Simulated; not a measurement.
# Single-point calculation, with input and output: CH₈AlBSi

- system: CH₈AlBSi
- method: RKS BLYP-D4/def2-TZVPP

The geometry comes from this level: PBE0-D4/def2-TZVP.

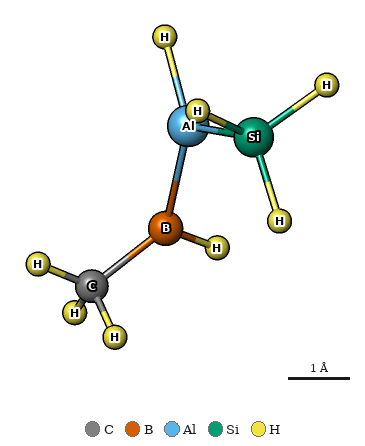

Fig. 1: The structure as given in the input (ball-and-stick view, seen at a tilt). Sticks mark near contacts. Bond lengths as drawn: Al–B 2.12 Å, Al–H 1.60 Å, Al–Si 2.47 Å, B–C 1.56 Å, B–H 1.21 Å, C–H 1.09 to 1.10 Å and H–Si 1.49 Å.

The input:
```yaml
crystal:
  periodic: [false, false, false]
  atoms:
    - {symbol: C, position_ang: [-2.174414, 0.951657, -0.317550]}
    - {symbol: B, position_ang: [-1.175922, 0.479230, 0.781191]}
    - {symbol: Al, position_ang: [0.270309, -1.065927, 0.610669]}
    - {symbol: Si, position_ang: [2.500343, -0.663372, -0.366214]}
    - {symbol: H, position_ang: [-1.674233, 1.837152, -0.749415]}
    - {symbol: H, position_ang: [-2.369082, 0.268955, -1.145836]}
    - {symbol: H, position_ang: [-3.120720, 1.330317, 0.079726]}
    - {symbol: H, position_ang: [-1.179635, 1.127991, 1.799054]}
    - {symbol: H, position_ang: [-0.014472, -2.552283, 1.122256]}
    - {symbol: H, position_ang: [2.739825, 0.762849, -0.732580]}
    - {symbol: H, position_ang: [2.680078, -1.465918, -1.613470]}
    - {symbol: H, position_ang: [3.594823, -1.065750, 0.566170]}
basis:
  gaussian: {orbitals: def2-TZVPP}
hamiltonian: {xc: {name: BLYP}, dispersion: d4}
output: {orbitals: {seedname: orbitals}}
```

Run as:
```bash
dft run in.yaml --threads 2 --pin off --events-out ev --progress --plain --max-ram 4352MiB
```

Log:
```
Functional definition: BLYP
  name "BLYP"
  cite "Becke, Phys. Rev. A 38, 3098 (1988) doi:10.1103/PhysRevA.38.3098"
  cite "Lee, Yang & Parr, Phys. Rev. B 37, 785 (1988) doi:10.1103/PhysRevB.37.785"
  parameter beta = 0.0042
  parameter a = 0.04918
  parameter b = 0.132
  parameter c = 0.2533
  parameter d = 0.349
  exchange = b88_x(beta = beta)
  correlation = lyp_c(a = a, b = b, c = c, d = d)
1378 factors; their error is unknown
mean field evaluation 1: about -16305.1528 eV, gradient 6.7e1 eV
mean field evaluation 2: about -16257.3561 eV, gradient 1.2e2 eV
mean field evaluation 4: about -16315.8930 eV, gradient 1.6e1 eV
mean field evaluation 8: about -16316.7180 eV, gradient 7.8e-2 eV
mean field evaluation 16: about -16316.6828 eV, gradient 1.6e-4 eV
mean field -16316.68282973 eV, -599.6270341476 hartree, gradient 4.2e-5 eV, S^2 0.000000; 0 other end points of the search recorded, 0 dependent functions left out
reference -16316.68329486 eV, -599.6270512411 hartree; 23, 23 occupied and 235, 235 virtual orbitals, 1378 factors
Total energy: -16317.12416065 eV, -599.6432527597 hartree
```

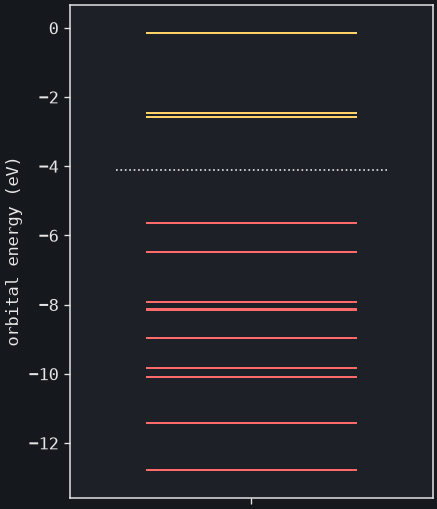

Fig. 2: Orbital energies near the frontier; the dotted line parts filled from empty levels, and levels within 0.02 eV of each other stand side by side. Highest filled −5.65 eV, lowest empty −2.58 eV, 3.07 eV apart.

Results in brief:

```tsv
quantity	value
outcome	converged
total energy	−16317.1242 eV
mean-field energy	−16316.6833 eV
dispersion energy	−0.4409 eV
SCF solution under orbital rotations	stable
HOMO	−5.65 eV
LUMO	−2.58 eV
hardware	2 threads of AMD EPYC 7571, 15 GiB of memory available, shared host
wall time	8 s (CPU time 15 s)
peak memory	0.32 GiB
```
